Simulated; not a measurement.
# Unfolded bands of MgSc at 900 K

MgSc (space group Pm3̄m) as one snapshot of a short molecular-dynamics run at 900 K. The shading is the changed cell's spectral weight at each wave vector k of the small cell; thin lines are the bands of the unchanged one, joined by number, so that crossings can look like narrow gaps. For this picture levels are drawn 160 meV wide (full width at half height); dark means much weight. Computed with r²SCAN (a plane-wave cutoff of 500 eV and 4 × 4 × 4 k-points). Zero is the Fermi level.

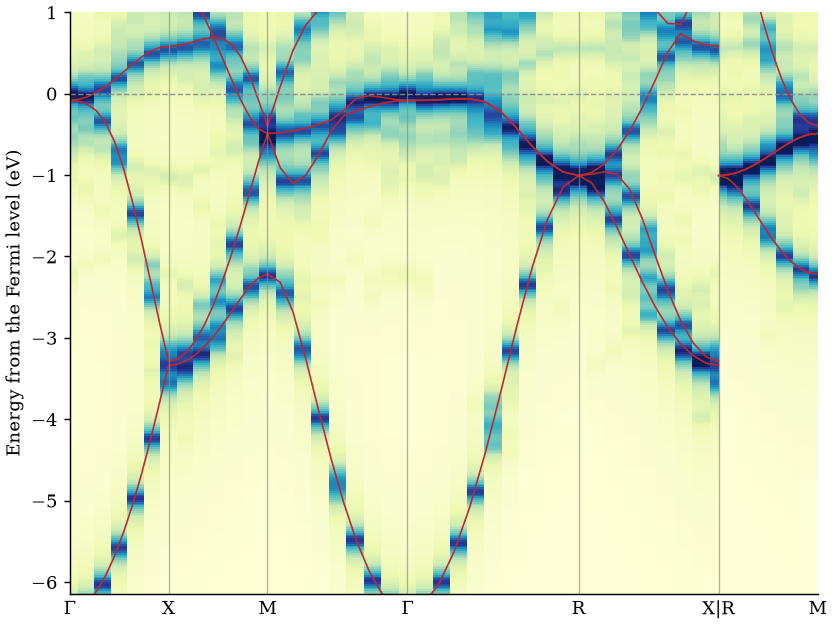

Below the Fermi level, down to −5.0 eV, 32 % of the weight still sits in levels that hold at least 0.8 of a state (levels at one energy counted together); 42 % is spread over levels that hold less than half. So many levels share a small-cell state among them. In a supercell even a slight disorder does that, since it mixes the states that fold onto one energy. One set of positions of 16 atoms is shown; an average over many would turn the separate levels into smooth, broadened bands. The structure is taken as given: this run doesn't tell whether it is the form that the compound takes at room conditions. Spin–orbit coupling is left out.

Measured cost of the runs behind these results (r2SCAN, MgSc, cutoff 500 eV), all on 4 threads of Intel Xeon Platinum 8488C (Sapphire Rapids), shared host:

| run | atoms | k-mesh | dense mesh | wall time |
| --- | --- | --- | --- | --- |
| SCF, states at listed k-points and DOS | 16 | 4×4×4 | – | 1.8 min |
| SCF, bands and DOS | 2 | 12×12×12 | 16×16×16 | 4.1 s |
